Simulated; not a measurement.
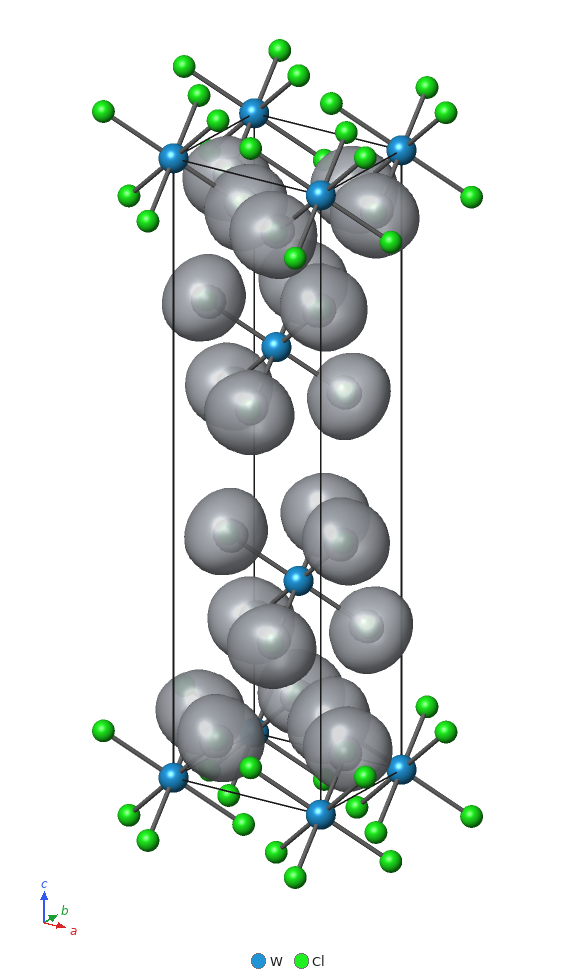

Figure. WCl$_{6}$. Isosurface of the electron localisation function at 0.75 (grey), seen slightly off an axis. Core shells and regions of very low density are left out. Sticks mark near contacts.

Space group R-3.

Computed with an electronic-structure code, DFT PBE+D3(BJ), scalar-relativistic, plane waves, PAW.

In a PAW calculation such maps are meaningful between the atoms, not at the nuclei.

```yaml
crystal:
  lattice:
    - [-3.06148, 5.30264, 0.00000]
    - [6.12296, 0.00000, 0.00000]
    - [0.00000, 0.00000, -16.76896]
  atoms:
    - { symbol: W, position: [0.33333, 0.66667, 0.66667] }
    - { symbol: W, position: [0.66667, 0.33333, 0.33333] }
    - { symbol: W, position: [0.00000, 0.00000, 0.00000] }
    - { symbol: Cl, position: [0.30894, 0.30472, 0.92076] }
    - { symbol: Cl, position: [0.64227, 0.97139, 0.58742] }
    - { symbol: Cl, position: [0.97561, 0.63806, 0.25409] }
    - { symbol: Cl, position: [0.99578, 0.69106, 0.92076] }
    - { symbol: Cl, position: [0.32912, 0.35773, 0.58742] }
    - { symbol: Cl, position: [0.66245, 0.02439, 0.25409] }
    - { symbol: Cl, position: [0.69528, 0.00422, 0.92076] }
    - { symbol: Cl, position: [0.02861, 0.67088, 0.58742] }
    - { symbol: Cl, position: [0.36194, 0.33755, 0.25409] }
    - { symbol: Cl, position: [0.02439, 0.36194, 0.74591] }
    - { symbol: Cl, position: [0.35773, 0.02861, 0.41258] }
    - { symbol: Cl, position: [0.69106, 0.69528, 0.07924] }
    - { symbol: Cl, position: [0.33755, 0.97561, 0.74591] }
    - { symbol: Cl, position: [0.67088, 0.64227, 0.41258] }
    - { symbol: Cl, position: [0.00422, 0.30894, 0.07924] }
    - { symbol: Cl, position: [0.63806, 0.66245, 0.74591] }
    - { symbol: Cl, position: [0.97139, 0.32912, 0.41258] }
    - { symbol: Cl, position: [0.30472, 0.99578, 0.07924] }
```

Describe the localisation domains.

The surface consists of 18 regions wrapped around Cl (the valence shell of each), counted in one cell of 21 atoms. Any copies at cell faces, edges or corners count once. Along the contacts the grid gives the following. W–Cl (2.30 Å): the ELF peaks at about 0.80 in the valence shell of Cl, 0.7 Å from its nucleus, and is about 0.40 at the midpoint.

Does the calculation make it a metal, or give it a gap?

It is gapped, with a Kohn–Sham gap of 1.7 eV on the k-point mesh (the band edges may lie off the mesh, which would make the gap smaller).

Timing: the PBE+D3(BJ) cell relaxation behind this (7 atoms in its input) needed 37 s (wall time) on 2 threads of Arm Neoverse V1, with a peak memory of 0.56 GiB. The command was `dft run input.yaml --threads 2 --pin off --max-ram 5632MiB --backend cpu --events-out ev --progress --plain --runs-dir out`. The host was shared, and the program was a development build.
